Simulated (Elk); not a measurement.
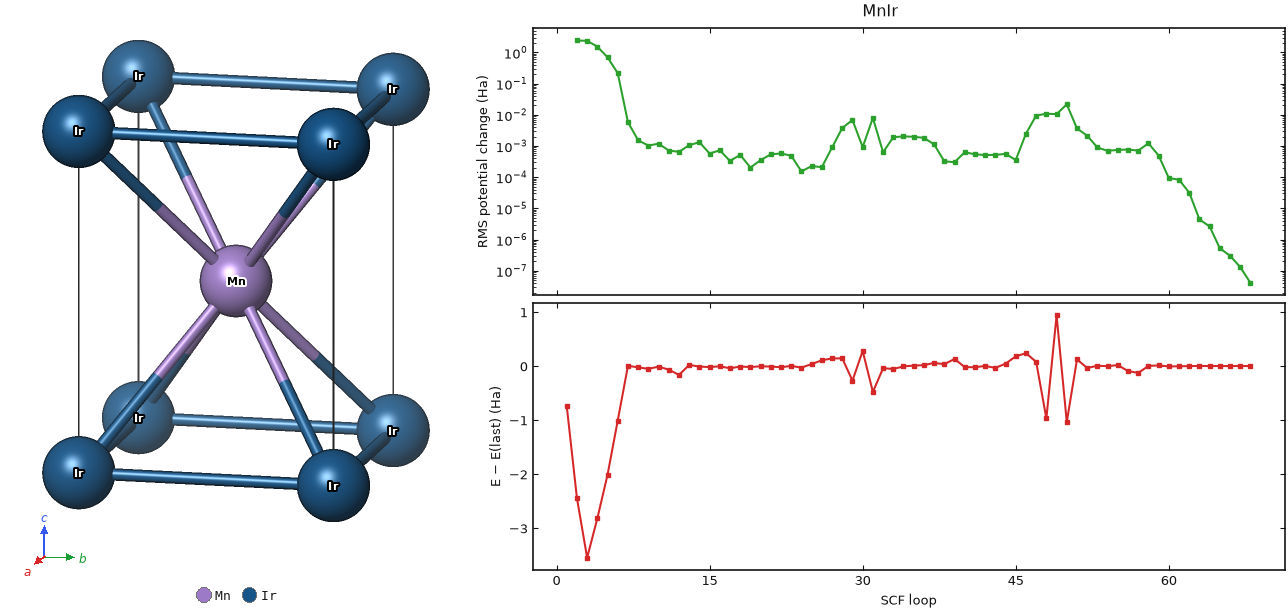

Beside the plot: the structure in its conventional cell.

Figure. SCF loops of a calculation: RMS potential change, total energy less its last value. MnIr (P4/mmm, 2 atoms in the cell; volume scaled by 1.03); Elk, DFT, PBE, all-electron APW+lo, Dirac cores, scalar-relativistic bands; R·Gmax 8, smearing of 0.082 eV, 11×11×8 k-mesh, collinear spins. The target for the potential change is 10⁻⁶ Ha, and the program also tests an averaged energy change.

It converged, after 68 loops. The potential change falls unevenly and jumps up by a factor of two or more 8 times on the way down. One closing loop follows, which isn't drawn. The state reached needn't be the lowest one. The potential change starts near 2 and ends near 4 × 10⁻⁸ Ha.

Timing: the Elk run behind this (2 atoms in its input) needed 24 min on one thread (processor not recorded).
